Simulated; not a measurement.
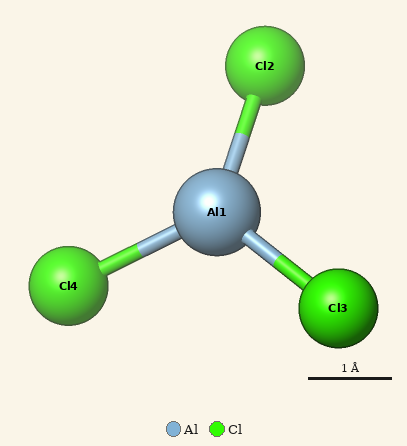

*The structure as given in the input (ball-and-stick view, seen at a tilt; atoms are numbered from 1 in the order of the input). Sticks mark near contacts.*

# Geometry relaxation of AlCl₃

The run: geometry relaxation of AlCl₃. Method and program: RKS PBE0-D4/def2-TZVP.

Figures and captions count atoms from 1; the log counts them from 0 in places.

Input:
```yaml
crystal:
  periodic: [false, false, false]
  atoms:
    - {symbol: Al, position_ang: [-1.462091, 0.723783, 0.004989]}
    - {symbol: Cl, position_ang: [-1.078686, 0.822678, -2.049870]}
    - {symbol: Cl, position_ang: [-2.464198, -0.950479, 0.744818]}
    - {symbol: Cl, position_ang: [-1.495547, 2.495439, 1.102063]}
basis:
  gaussian: {orbitals: def2-TZVP}
hamiltonian: {xc: pbe0, dispersion: d4}
relax: {f_tol: 0.005, max_steps: 200}
```

Hardware: 8 threads of Oxide Virtual Turin-like, 27 GiB of memory available, shared host.

Launched with:
```bash
dft run in.yaml --threads 8 --pin off --events-out ev --progress --plain --max-ram 19148MiB
```

Output:
```
Functional definition: PBE0
  name "PBE0"
  cite "Adamo & Barone, J. Chem. Phys. 110, 6158 (1999) doi:10.1063/1.478522"
  cite "Perdew, Burke & Ernzerhof, Phys. Rev. Lett. 77, 3865 (1996) doi:10.1103/PhysRevLett.77.3865"
  parent pbe
  parameter a = 0.25
  parameter kappa = 0.804
  parameter beta = 0.06672455060314922
  exchange = (1 - a)*pbe_x(kappa = kappa, mu = beta*pi^2/3) + a*exact_x
  correlation = pbe_c(beta = beta)
1083 factors; their error is unknown
mean field evaluation 1: about -44155.4310 eV, gradient 2.1e1 eV
mean field evaluation 2: about -44155.4941 eV, gradient 2.2e1 eV
mean field evaluation 4: about -44156.4498 eV, gradient 8.5e-1 eV
mean field evaluation 8: about -44156.5772 eV, gradient 1.5e-2 eV
mean field -44156.57715838 eV, -1622.7242801673 hartree, gradient 8.2e-6 eV, S^2 0.000000; 0 other end points of the search recorded, 0 dependent functions left out
the calculation of the forces begins
reference -44156.57718613 eV, -1622.7242811873 hartree; 32, 32 occupied and 116, 116 virtual orbitals, 1083 factors
relax step   1: F+E_penalty+E_count = -44156.69834457 eV  Δ(F+E_penalty+E_count) = +0.000e0 eV  max|allowed force component| = 7.621e-1 eV/Å  Δτ_max = 0.0000 Å  (23 SCF iters, accepted)
these checks for a lower state are left out or cut short: starts, cluster_reference, orbital_swaps, neighbouring_geometries, increment
1083 factors; their error is unknown
mean field evaluation 16: about -44156.5438 eV, gradient 1.1e-1 eV
mean field -44156.66955894 eV, -1622.7276758253 hartree, gradient 1.9e-5 eV, S^2 0.000000; 0 other end points of the search recorded, 0 dependent functions left out
the calculation of the forces begins
reference -44156.66958679 eV, -1622.7276768487 hartree; 32, 32 occupied and 116, 116 virtual orbitals, 1083 factors
relax step   2: F+E_penalty+E_count = -44156.79048071 eV  Δ(F+E_penalty+E_count) = -9.214e-2 eV  max|allowed force component| = 2.271e-1 eV/Å  Δτ_max = 0.1390 Å  (27 SCF iters, accepted)
these checks for a lower state are left out or cut short: starts, cluster_reference, orbital_swaps, neighbouring_geometries, increment
1083 factors; their error is unknown
mean field -44156.67342268 eV, -1622.7278178154 hartree, gradient 4.2e-5 eV, S^2 0.000000; 0 other end points of the search recorded, 0 dependent functions left out
the calculation of the forces begins
reference -44156.67345044 eV, -1622.7278188353 hartree; 32, 32 occupied and 116, 116 virtual orbitals, 1083 factors
relax step   3: F+E_penalty+E_count = -44156.79541307 eV  Δ(F+E_penalty+E_count) = -4.932e-3 eV  max|allowed force component| = 1.627e-1 eV/Å  Δτ_max = 0.0276 Å  (24 SCF iters, accepted)
these checks for a lower state are left out or cut short: starts, cluster_reference, orbital_swaps, neighbouring_geometries, increment
1083 factors; their error is unknown
mean field -44156.67677904 eV, -1622.7279411591 hartree, gradient 4.1e-5 eV, S^2 0.000000; 0 other end points of the search recorded, 0 dependent functions left out
the calculation of the forces begins
reference -44156.67680683 eV, -1622.7279421806 hartree; 32, 32 occupied and 116, 116 virtual orbitals, 1083 factors
relax step   4: F+E_penalty+E_count = -44156.79826798 eV  Δ(F+E_penalty+E_count) = -2.855e-3 eV  max|allowed force component| = 1.608e-3 eV/Å  Δτ_max = 0.0120 Å  (24 SCF iters, accepted)
1083 factors; their error is unknown
mean field evaluation 32: about -44156.5512 eV, gradient 1.2e-1 eV
```

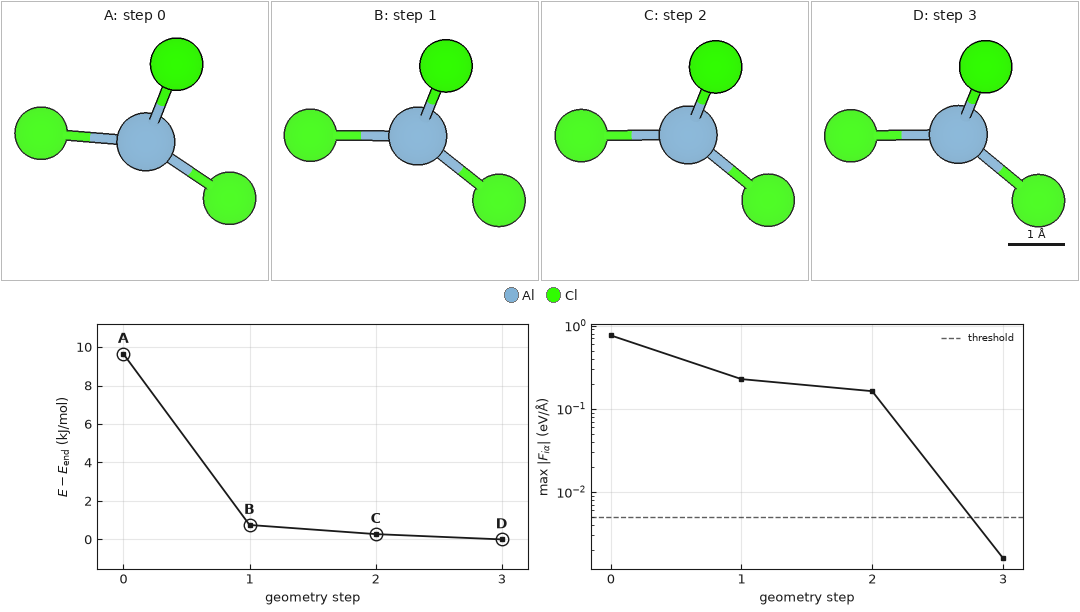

*Frames of the relaxation (ball-and-stick view, seen at a tilt) above the curves, on which the letters mark them (the first geometry is step 0 here and step 1 in the log).*

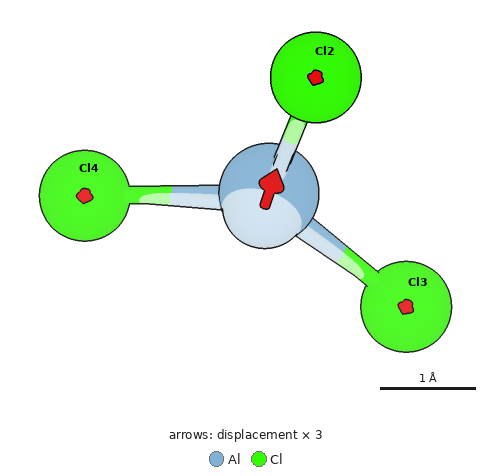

*Start (faint) and end (solid) with the displacements as red arrows, magnified 3 times (ball-and-stick view, seen at a tilt). The two geometries are laid on each other by the best rigid fit.*

The energy falls by 9.64 kJ/mol in 3 geometry steps. Largest force component: 0.76 eV/Å at the start, 0.0016 eV/Å at the end. The largest move after the best rigid fit is that of Al1, 0.18 Å. By element the largest moves are Al 0.18 Å, Cl 0.06 Å. Distances before and after: Al1–Cl2 2.093 → 2.069 Å, Al1–Cl4 2.084 → 2.069 Å. (Atoms are counted from 1 in the order of the input.)

```
mean field -44156.67677904 eV, -1622.7279411591 hartree, gradient 4.1e-5 eV, S^2 0.000000; 1 other end points of the search recorded, 0 dependent functions left out
the calculation of the forces begins
reference -44156.67680683 eV, -1622.7279421806 hartree; 32, 32 occupied and 116, 116 virtual orbitals, 1083 factors
Total energy: -44156.79829578 eV, -1622.7324068170 hartree
Atom 0 at    -1.624975     0.772806    -0.049420 Å, force    -0.000668     0.000093    -0.000484 eV/Å
Atom 1 at    -1.024864     0.807756    -2.028895 Å, force     0.000738    -0.000046    -0.001585 eV/Å
Atom 2 at    -2.408164    -0.960808     0.763479 Å, force    -0.000469    -0.001608     0.000831 eV/Å
Atom 3 at    -1.442520     2.471667     1.116836 Å, force     0.000399     0.001561     0.001237 eV/Å
Dipole moment:     0.000173    -0.000051     0.000111 e Å
```

Trajectory as extended XYZ (Å, eV, eV/Å), 4 frames, from step=1 to step=4:
```
4
Properties=species:S:1:pos:R:3:forces:R:3 step=1 energy=-44156.69834
Al   -1.4621    0.7238    0.0050   -0.7621   0.2056  -0.3591
Cl   -1.0787    0.8227   -2.0499    0.1664  -0.0832   0.4263
Cl   -2.4642   -0.9505    0.7448    0.3634   0.1577  -0.0166
Cl   -1.4955    2.4954    1.1021    0.2323  -0.2801  -0.0506
4
Properties=species:S:1:pos:R:3:forces:R:3 step=2 energy=-44156.79048
Al   -1.5889    0.7618   -0.0375   -0.1622   0.0423  -0.0824
Cl   -1.0341    0.8114   -2.0423   -0.0069  -0.0205   0.2271
Cl   -2.4240   -0.9659    0.7632    0.1302   0.1484  -0.0583
Cl   -1.4536    2.4840    1.1186    0.0389  -0.1703  -0.0864
4
Properties=species:S:1:pos:R:3:forces:R:3 step=3 energy=-44156.79541
Al   -1.6141    0.7696   -0.0456   -0.0432   0.0108  -0.0233
Cl   -1.0313    0.8085   -2.0211    0.0660  -0.0012  -0.1627
Cl   -2.4083   -0.9525    0.7582   -0.0535  -0.1549   0.0771
Cl   -1.4468    2.4658    1.1104    0.0307   0.1453   0.1090
4
Properties=species:S:1:pos:R:3:forces:R:3 step=4 energy=-44156.79827
Al   -1.6250    0.7728   -0.0494   -0.0007   0.0001  -0.0005
Cl   -1.0249    0.8078   -2.0289    0.0007   0.0000  -0.0016
Cl   -2.4082   -0.9608    0.7635   -0.0005  -0.0016   0.0008
Cl   -1.4425    2.4717    1.1168    0.0004   0.0016   0.0012
```

Results in brief:

- outcome: converged
- total energy: −44156.7983 eV
- mean-field energy: −44156.6768 eV
- dispersion energy: −0.1215 eV
- SCF solution under orbital rotations: stable
- largest force (length of the vector) at the end: 0.002 eV/Å
- dipole moment: 0.00 D
- wall time: 4.5 s (CPU time 22 s)
- peak memory: 0.6 GiB
